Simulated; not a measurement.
# Run report: CoCl2, geometry relaxation (part 1 of 3)

System: CoCl2 (R-3m, 3 atoms in the cell).
Method: DFT LDA, scalar-relativistic, plane waves, PAW, spin-polarised.

The structure derives from an entry of the Crystallography Open Database. Figures and captions count atoms from 1; the log counts them from 0 in places.

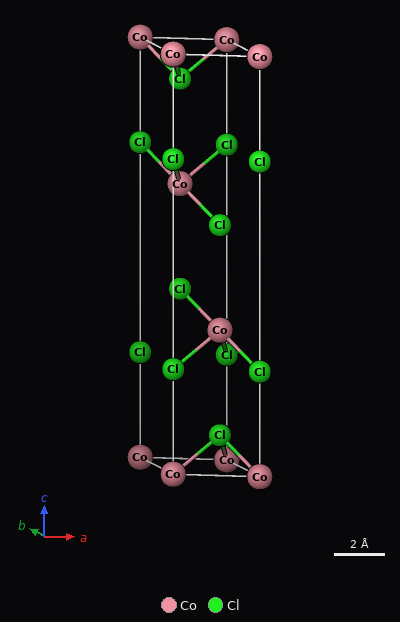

Fig. 1: The structure as given in the input (ball-and-stick view of the cell 3 times as large as that of the calculation, set on its symmetry axes, seen slightly off an axis). An atom can appear more than once, as a periodic image.

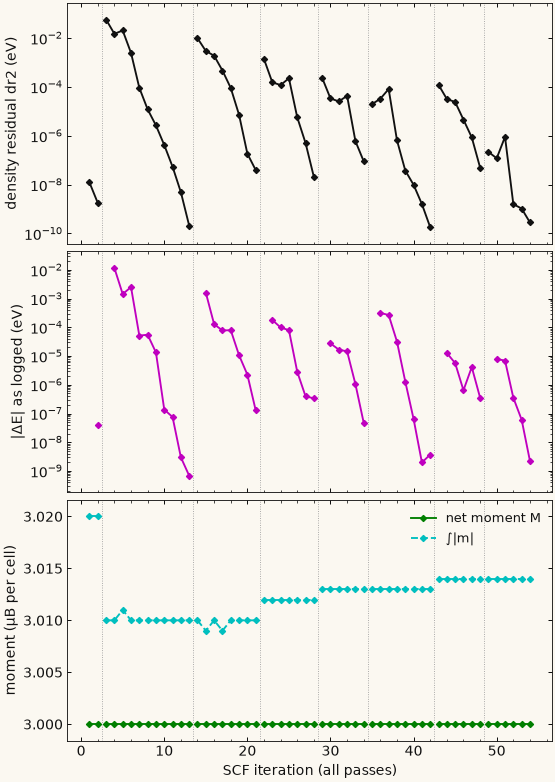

Fig. 2: Convergence of the self-consistent field: density residual dr2, size of the energy change and magnetic moment against the SCF iteration. The dotted lines part the SCF passes of the relaxation: geometry steps, rejected trials and re-solves on a re-selected basis. The 8 passes take 2 to 11 iterations each, 54 in all. The net moment stays at 3.0 μB per cell.

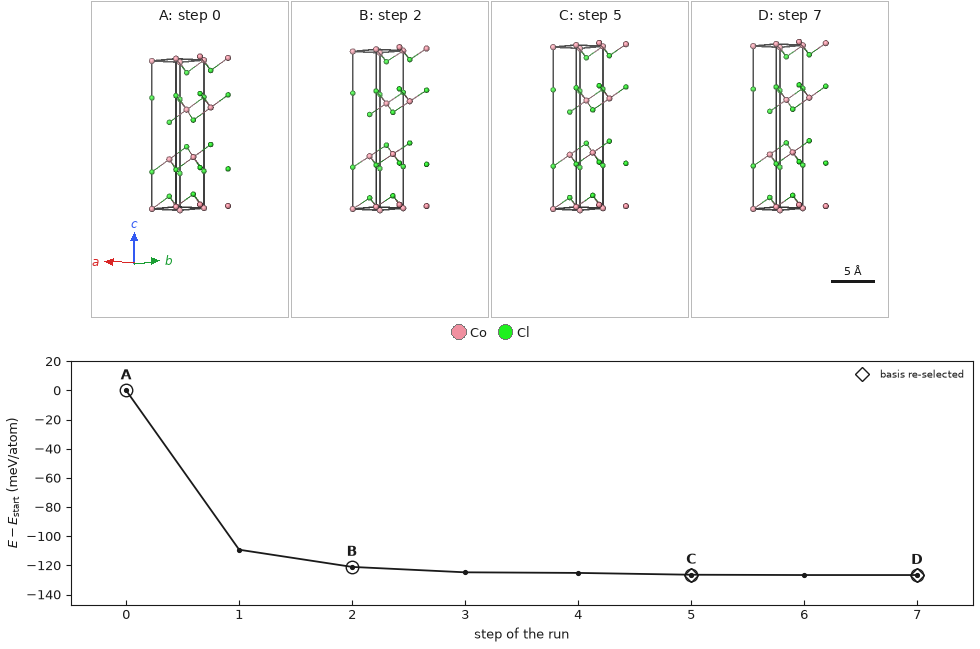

Fig. 3: Frames of the relaxation (ball-and-stick view of the cell 3 times as large as that of the calculation, set on its symmetry axes, repeated 1 × 2 × 1, seen at an oblique angle) above the curves, on which the letters mark them (the first geometry is step 0 here and step 1 in the log).

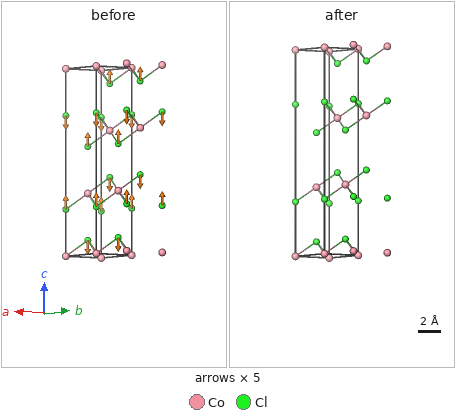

Fig. 4: Before (left) and after (right) the relaxation, at one scale (ball-and-stick view of the cell 3 times as large as that of the calculation, set on its symmetry axes, repeated 1 × 2 × 1, seen at an oblique angle). The orange arrows give the displacements (without the part carried along by the change of the cell), magnified 5 times. Over 5 geometry steps the energy falls by 127 meV per atom. The largest force component goes from 1.3 to 0.0019 eV/Å. The pressure goes from −10.10 to −0.93 GPa. The basis was re-selected once at an unchanged geometry, which shifts the energy a little without any move. The largest moves relative to the cell, 0.27 Å, are those of Cl2 and Cl3. Co stays in place. The drawn cell changes at constant volume: a = b 3.544 → 3.378 Å (−4.7 %), c 17.430 → 19.187 Å (+10.1 %). Distances before and after: Co1–Cl2 2.509 → 2.358 Å. The space group stays R-3m (No. 166). The energy change given includes the shifts at the re-selections in mid-walk, which come without any move. A last SCF at the same geometry on a re-selected plane-wave basis shifts the energy by next to nothing (0.0 meV per atom). (Atoms are counted from 1 in the order of the input.)

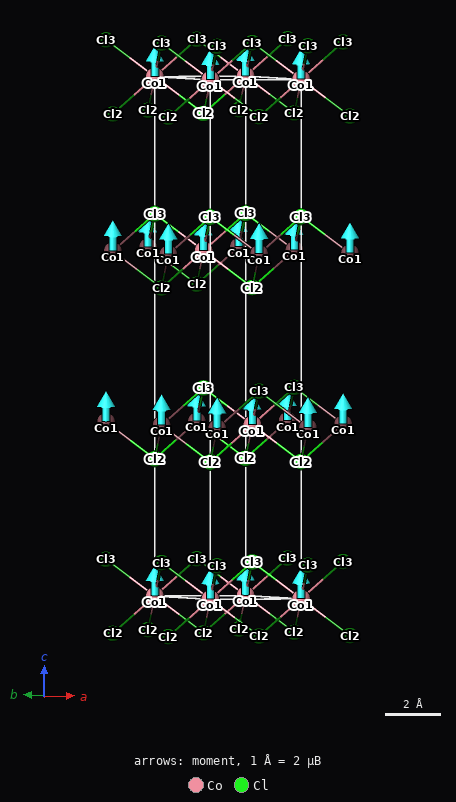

Fig. 5: Magnetic moments of the sites as teal arrows (ball-and-stick view of the cell 3 times as large as that of the calculation, set on its symmetry axes, seen at an oblique angle; neighbours outside the cell are drawn fainter; atoms are numbered from 1 in the order of the input); small moments hardly show. The run is collinear, so the axis drawn is arbitrary. Site moments: Co1 (2.40 μB); Cl2, Cl3 (0.21 μB). They are counted near the atoms and needn't add up to the moment of the cell.

These pictures come from the run below.

Input file
```yaml
crystal:
  lattice:
    - [1.7719990606, 1.0230641346, 5.8099997814]
    - [-1.7719990606, 1.0230641346, 5.8099997814]
    - [0.0, -2.0461282693, 5.8099997814]
  atoms:
    - { symbol: Co, position: [0.0, 0.0, 0.0], spin: 2.73 }
    - { symbol: Cl, position: [0.25, 0.25, 0.25] }
    - { symbol: Cl, position: [0.75, 0.75, 0.75] }
basis:
  ecutwfc: 420
  ecutrho_ratio: 4
kpoints:
  mp_grid: { grid: [12, 12, 12] }
hamiltonian:
  xc: lda
scf:
  occupations: { method: gaussian, width: 0.05 }
  lower_state_search: "off"
output:
  forces: true
  stress: true
  eigenvalues: true
  populations: true
magnetization:
  spin_polarized: true
relax:
  f_tol: 0.02
  max_steps: 40
  cell: { stress_tol: 0.2, fix: [volume] }
checkpoint:
  read: start.run
  write: ck
  compress: false
  write_wavefunctions: false
  write_every: 100000
```

Command:
```bash
dft run input.yaml --threads 4 --pin off --max-ram 9216MiB --backend cpu --events-out ev --progress --plain --runs-dir out
```

The program's output
```
Warning: checkpoint.read: spin seed differs: saved b6d0b6a0de76…, current 86197fe316d4…; the loaded state replaces the seed-built initial guess (but the starting_ns of a DFT+U solve that opens without the state's occupation matrices), so the run may converge into the producing seed's basin, or, where the symmetry group that follows from this deck's starting moments and starting_ns does not hold the saved magnetisation, lose that magnetisation at its first build. Where atoms have moved since the state was saved, this difference can also decide whether moments are moved with them. A self-consistent run of this deck without the state starts from its starting moments and, under a DFT+U term, its starting_ns
basis.fft_grid_basis auto: the FFT boxes are laid along the combinations [[1, 0, -1], [0, 1, -1], [0, 0, 1]] of the cell's own vectors, 3.544, 3.544 and 6.160 Å long. The dense box has 24×24×45 points. Along the cell's own vectors, as sized, it would have 45×45×45, 3.52 times as many. Of the 12 symmetry operations that the crystal satisfies within crystal.symmetry.tolerance (time reversal apart; of a slab, those that keep its plane) the dense box along the cell's own vectors carries 12, and the one as laid loses 8 of those. basis.fft_grid_basis: typed keeps the cell's own vectors: state it where this run's energies or levels are differenced outside the engine with another run's, or held beside a run that keeps those vectors.
Engine: dft, aarch64-unknown-linux-gnu
Pseudopotentials: kind: paw
Pseudopotential: Co, paw, valence charge 17, recommended cutoff 420 eV (normal), Co.paw
Pseudopotential: Cl, paw, valence charge 7, recommended cutoff 420 eV (normal), Cl.paw
Functional definition: SPW92
  exchange = slater_x
  correlation = pw_c
Crystal: 3 atoms, lattice volume = 63.197 Å³
Basis set: ecut = 420 eV, 1219 PW (Γ), FFT grids on a1−a3, a2−a3, a3
Bands: 21, of which v1, the nominal top of the filled ones, is band 16 counted from 1 (15 counted from 0)
Symmetry: 12 space group operations
Space group: R-3m (ITA 166), of the structure as read, at distance tolerance 4.0e-5 Å
Magnetic group: BNS 166.97 (UNI 1327), of the structure as read, at distance tolerance 4.0e-5 Å
k-points: 189 of 1728
Non-local potential: Co, projectors of the file, l = 0: 3, l = 1: 2, l = 2: 3, l = 3: 1
Non-local potential: Cl, projectors of the file, l = 0: 2, l = 1: 2, l = 2: 2
PAW form: soft (Blöchl's): semilocal exchange-correlation on the pseudo side does not see the compensation charge
PAW frozen core: Co, regenerated for the run's functional, and the local potential with it (the file was generated under x = pbe(κ = 0.804, μ = 0.2195149727645171), c = pbe(β = 0.06672455060314922))
PAW frozen core: Cl, regenerated for the run's functional, and the local potential with it (the file was generated under x = pbe(κ = 0.804, μ = 0.2195149727645171), c = pbe(β = 0.06672455060314922))
PAW one-centre angular grid: Co, 590 points (default); XC on 64 Gauss nodes
PAW one-centre angular grid: Cl, 110 points (default); XC on 64 Gauss nodes
Initial density: read from a saved state, or passed on in memory by an earlier SCF of this step, an earlier step, the calling program or the single point that the run made first
Stability of the state it starts from, as read at its close in the collinear treatment: not read negative (Ritz values of 1 − χ₀K, real part plus size of imaginary part, from 0.86 to 1.1, by its mixing steps under the symmetry group of the SCF that read it); its run was given moments
Starting moments: Σ|m| = 2.73 μB on 1 of 3 sites; this step starts from the density that it was given
Initial wavefunctions: pseudopotential atomic-orbital guess
Functional: x = slater, c = lda
iter 1 solved again at ethr=1.22e-7 eV; its pass at ethr=3.10e-3 eV (dr2=3.79e-5 eV) is discarded
SCF iter   1: F=—  HF=-7151.883597 eV  |F-HF|=—  |Δ(HF+E_count)|=         —  Δρ=6.24e-6 (↑7.61e-7 ↓6.24e-6)  dr2=1.23e-8  dr2_m=5.23e-9  M=3.000 μB ∫|m|=3.020 μB  β_m=0.30  ethr=1.22e-7  ⟨swp⟩=3.0  Hψ=57752  notcnv=0
eigensolver tolerance schedule: the retry pair's looser diagonalisation over-reported the residual by 3087.35 of it (diagonalisation noise at 0.14 of the residual, at the tolerance the schedule requests for it); recorded, not acted on — ethr = c·dr2/N_el stays at c = 1.0e-1
preconditioner: auto → Kerker (q_TF=auto, 2.423 Å⁻¹)  [metal: Δε(μ)=0.001 eV  Ē_g=10.192 eV  σ=0.050 eV  W_gap=0.01  n_scr=16 (ndim 8)  ℏωp=22.4 eV  f_vac=0.059  D(μ)=9.12/eV (n_scr^D=134)]
spin=Collinear: Kerker preconditioning applied to the charge; magnetization (m = ρ↑ − ρ↓) channel mixes plain (no charge-response kernel on spin).
SCF iter   2: F=-7151.883597 eV  HF=-7151.883597 eV  |F-HF|=8.46e-11  |Δ(HF+E_count)|=   4.09e-8  Δρ=1.52e-6 (↑6.06e-7 ↓1.52e-6)  dr2=1.79e-9  dr2_m=3.14e-10  M=3.000 μB ∫|m|=3.020 μB  ethr=3.95e-11  ⟨swp⟩=6.2  Hψ=32653  notcnv=0
SCF 1 converged in 2 iterations: F = -7151.883597 eV  dr2 = 1.79e-9
  greatest PAW one-centre occupation: 1.004 electrons in one spin orbital (limit 2), on the Co atom at site 0 (counted from 0), in its partial waves of l = 1
relax step   1: F+E_penalty+E_count = -7151.88359651 eV  Δ(F+E_penalty+E_count) = +0.000e0 eV  max|allowed force component| = 1.343e0 eV/Å  Δτ_max = 0.0000 Å  P = -10.104 GPa  Ω = 63.197 Å³  fix = [volume]  reactions: volume -10.104 GPa  (2 SCF iters, dr2 threshold 1.00e-7 eV, accepted)
Basis set: ecut = 420 eV, 1243 PW (Γ), FFT grids on a1−a3, a2−a3, a3
Initial density: handed on by an earlier stage of this run
Initial wavefunctions: those handed on with the density
iter 1 solved again at ethr=1.87e-4 eV; its pass at ethr=3.10e-3 eV (dr2=5.78e-2 eV) is discarded
SCF iter   1: F=—  HF=-7152.224142 eV  |F-HF|=—  |Δ(HF+E_count)|=         —  Δρ=7.65e-3 (↑3.61e-3 ↓7.65e-3)  dr2=5.73e-2  dr2_m=6.74e-3  M=3.000 μB ∫|m|=3.010 μB  β_m=0.30  ethr=1.87e-4  ⟨swp⟩=1.0  Hψ=46832  notcnv=0
preconditioner: auto → none  [metal: Δε(μ)=0.001 eV  Ē_g=10.605 eV  σ=0.050 eV  W_gap=0.01  n_scr=16 (ndim 8)  ℏωp=22.4 eV  f_vac=0.157  D(μ)=9.33/eV (n_scr^D=140)]
SCF iter   2: F=—  HF=-7152.212442 eV  |F-HF|=—  |Δ(HF+E_count)|=   1.17e-2  Δρ=5.45e-3 (↑2.44e-3 ↓5.45e-3)  dr2=1.49e-2  dr2_m=4.57e-3  M=3.000 μB ∫|m|=3.010 μB  β_m=0.43  ethr=1.85e-4  ⟨swp⟩=2.0  Hψ=12923  notcnv=0
SCF iter   3: F=—  HF=-7152.213895 eV  |F-HF|=—  |Δ(HF+E_count)|=   1.45e-3  Δρ=4.08e-3 (↑2.57e-3 ↓4.08e-3)  dr2=2.04e-2  dr2_m=8.32e-4  M=3.000 μB ∫|m|=3.011 μB  β_m=0.36  ethr=4.82e-5  ⟨swp⟩=2.2  Hψ=12929  notcnv=0  defer=1
SCF iter   4: F=—  HF=-7152.211362 eV  |F-HF|=—  |Δ(HF+E_count)|=   2.53e-3  Δρ=2.13e-3 (↑7.99e-4 ↓2.13e-3)  dr2=2.47e-3  dr2_m=6.82e-4  M=3.000 μB ∫|m|=3.010 μB  β_m=0.36  ethr=4.82e-5  ⟨swp⟩=2.0  Hψ=13489  notcnv=0  defer=313
SCF iter   5: F=—  HF=-7152.211310 eV  |F-HF|=—  |Δ(HF+E_count)|=   5.18e-5  Δρ=6.36e-4 (↑3.38e-4 ↓6.36e-4)  dr2=9.19e-5  dr2_m=9.46e-5  M=3.000 μB ∫|m|=3.010 μB  β_m=0.40  ethr=7.96e-6  ⟨swp⟩=1.9  Hψ=9743  notcnv=0  defer=313
SCF iter   6: F=—  HF=-7152.211366 eV  |F-HF|=—  |Δ(HF+E_count)|=   5.54e-5  Δρ=2.60e-4 (↑1.45e-4 ↓2.60e-4)  dr2=1.21e-5  dr2_m=1.62e-5  M=3.000 μB ∫|m|=3.010 μB  β_m=0.66  ethr=2.97e-7  ⟨swp⟩=2.1  Hψ=11068  notcnv=0  defer=313
SCF iter   7: F=—  HF=-7152.211379 eV  |F-HF|=—  |Δ(HF+E_count)|=   1.34e-5  Δρ=1.32e-4 (↑2.47e-5 ↓1.32e-4)  dr2=2.66e-6  dr2_m=2.62e-6  M=3.000 μB ∫|m|=3.010 μB  β_m=0.64  ethr=3.89e-8  ⟨swp⟩=2.0  Hψ=11915  notcnv=0  defer=313
SCF iter   8: F=—  HF=-7152.211379 eV  |F-HF|=—  |Δ(HF+E_count)|=   1.37e-7  Δρ=5.20e-5 (↑1.08e-5 ↓5.20e-5)  dr2=4.17e-7  dr2_m=4.12e-7  M=3.000 μB ∫|m|=3.010 μB  β_m=0.81  ethr=8.57e-9  ⟨swp⟩=2.4  Hψ=12610  notcnv=0  defer=313
iter 9 did not close the SCF: its close was put off until two iterations running show no level that it waits for move by more than its bar (scf_convergence_deferred on its scf_iter line)
SCF iter   9: F=-7152.211379 eV  HF=-7152.211379 eV  |F-HF|=3.54e-8  |Δ(HF+E_count)|=   7.55e-8  Δρ=1.22e-5 (↑2.31e-6 ↓1.22e-5)  dr2=5.41e-8  dr2_m=2.19e-8  M=3.000 μB ∫|m|=3.010 μB  β_m=0.90  ethr=9.68e-10  ⟨swp⟩=6.4  Hψ=34209  notcnv=0
iter 10 did not close the SCF: its close was put off until two iterations running show no level that it waits for move by more than its bar (scf_convergence_deferred on its scf_iter line)
SCF iter  10: F=-7152.211379 eV  HF=-7152.211379 eV  |F-HF|=4.57e-9  |Δ(HF+E_count)|=   2.97e-9  Δρ=2.82e-6 (↑1.12e-6 ↓2.82e-6)  dr2=4.89e-9  dr2_m=8.11e-10  M=3.000 μB ∫|m|=3.010 μB  β_m=0.94  ethr=1.75e-10  ⟨swp⟩=1.8  Hψ=21822  notcnv=0
SCF iter  11: F=-7152.211379 eV  HF=-7152.211379 eV  |F-HF|=1.77e-10  |Δ(HF+E_count)|=  6.80e-10  Δρ=4.87e-7 (↑2.61e-7 ↓4.87e-7)  dr2=2.09e-10  dr2_m=3.24e-11  M=3.000 μB ∫|m|=3.010 μB  ethr=1.58e-11  ⟨swp⟩=1.2  Hψ=21279  notcnv=0
SCF 2 converged in 11 iterations: F = -7152.211379 eV  dr2 = 2.09e-10
relax step   2: F+E_penalty+E_count = -7152.21137912 eV  Δ(F+E_penalty+E_count) = -3.278e-1 eV  max|allowed force component| = 1.941e-1 eV/Å  Δτ_max = 0.1948 Å  P = -4.094 GPa  Ω = 63.197 Å³  energy of the carried Pulay correction = +1.135e-17 eV  fix = [volume]  reactions: volume -4.094 GPa  (11 SCF iters, dr2 threshold 3.00e-7 eV, accepted)
Basis set: ecut = 420 eV, 1245 PW (Γ), FFT grids on a1−a3, a2−a3, a3
iter 1 solved again at ethr=3.17e-5 eV; its pass at ethr=3.10e-3 eV (dr2=9.81e-3 eV) is discarded
SCF iter   1: F=—  HF=-7152.248254 eV  |F-HF|=—  |Δ(HF+E_count)|=         —  Δρ=4.52e-3 (↑1.66e-3 ↓4.52e-3)  dr2=9.82e-3  dr2_m=2.51e-3  M=3.000 μB ∫|m|=3.010 μB  β_m=0.30  ethr=3.17e-5  ⟨swp⟩=1.2  Hψ=51514  notcnv=0
preconditioner: auto → none  [metal: Δε(μ)=0.000 eV  Ē_g=10.804 eV  σ=0.050 eV  W_gap=0.00  n_scr=16 (ndim 8)  ℏωp=22.4 eV  f_vac=0.191  D(μ)=7.84/eV (n_scr^D=110)]
SCF iter   2: F=—  HF=-7152.246629 eV  |F-HF|=—  |Δ(HF+E_count)|=   1.62e-3  Δρ=2.56e-3 (↑9.41e-4 ↓2.56e-3)  dr2=2.96e-3  dr2_m=1.01e-3  M=3.000 μB ∫|m|=3.009 μB  β_m=0.36  ethr=3.17e-5  ⟨swp⟩=2.2  Hψ=10361  notcnv=0
SCF iter   3: F=—  HF=-7152.246758 eV  |F-HF|=—  |Δ(HF+E_count)|=   1.29e-4  Δρ=1.60e-3 (↑1.10e-3 ↓1.60e-3)  dr2=1.89e-3  dr2_m=3.11e-4  M=3.000 μB ∫|m|=3.010 μB  β_m=0.35  ethr=9.55e-6  ⟨swp⟩=2.3  Hψ=10850  notcnv=0
SCF iter   4: F=—  HF=-7152.246680 eV  |F-HF|=—  |Δ(HF+E_count)|=   7.79e-5  Δρ=1.19e-3 (↑4.14e-4 ↓1.19e-3)  dr2=4.69e-4  dr2_m=2.44e-4  M=3.000 μB ∫|m|=3.009 μB  β_m=0.48  ethr=6.11e-6  ⟨swp⟩=2.2  Hψ=10875  notcnv=0
SCF iter   5: F=—  HF=-7152.246760 eV  |F-HF|=—  |Δ(HF+E_count)|=   7.99e-5  Δρ=4.48e-4 (↑1.88e-4 ↓4.48e-4)  dr2=9.06e-5  dr2_m=3.96e-5  M=3.000 μB ∫|m|=3.010 μB  β_m=0.46  ethr=1.51e-6  ⟨swp⟩=1.9  Hψ=10508  notcnv=0
SCF iter   6: F=—  HF=-7152.246771 eV  |F-HF|=—  |Δ(HF+E_count)|=   1.07e-5  Δρ=1.80e-4 (↑5.01e-5 ↓1.80e-4)  dr2=7.22e-6  dr2_m=5.67e-6  M=3.000 μB ∫|m|=3.010 μB  β_m=0.56  ethr=2.92e-7  ⟨swp⟩=2.2  Hψ=11191  notcnv=0
SCF iter   7: F=—  HF=-7152.246773 eV  |F-HF|=—  |Δ(HF+E_count)|=   2.26e-6  Δρ=4.10e-5 (↑5.82e-6 ↓4.10e-5)  dr2=1.85e-7  dr2_m=2.78e-7  M=3.000 μB ∫|m|=3.010 μB  β_m=0.77  ethr=9.68e-10  ⟨swp⟩=4.1  Hψ=41781  notcnv=0
SCF iter   8: F=-7152.246773 eV  HF=-7152.246773 eV  |F-HF|=2.32e-8  |Δ(HF+E_count)|=   1.30e-7  Δρ=9.48e-6 (↑3.77e-6 ↓9.48e-6)  dr2=3.98e-8  dr2_m=1.25e-8  M=3.000 μB ∫|m|=3.010 μB  ethr=5.96e-10  ⟨swp⟩=4.2  Hψ=26691  notcnv=0
SCF 3 converged in 8 iterations: F = -7152.246773 eV  dr2 = 3.98e-8
relax step   3: F+E_penalty+E_count = -7152.24677313 eV  Δ(F+E_penalty+E_count) = -3.539e-2 eV  max|allowed force component| = 1.911e-1 eV/Å  Δτ_max = 0.0629 Å  P = -0.986 GPa  Ω = 63.197 Å³  fix = [volume]  reactions: volume -0.986 GPa  (8 SCF iters, dr2 threshold 3.00e-7 eV, accepted)
Basis set: ecut = 420 eV, 1221 PW (Γ), FFT grids on a1−a3, a2−a3, a3
iter 1 solved again at ethr=4.03e-6 eV; its pass at ethr=3.10e-3 eV (dr2=1.25e-3 eV) is discarded
```

Cost: the LDA fixed-volume relaxation behind this (3 atoms in its input) took 57 s of wall time on 4 threads of Arm Neoverse V2, with a peak memory of 0.64 GiB. The host was shared, and the program was a development build.
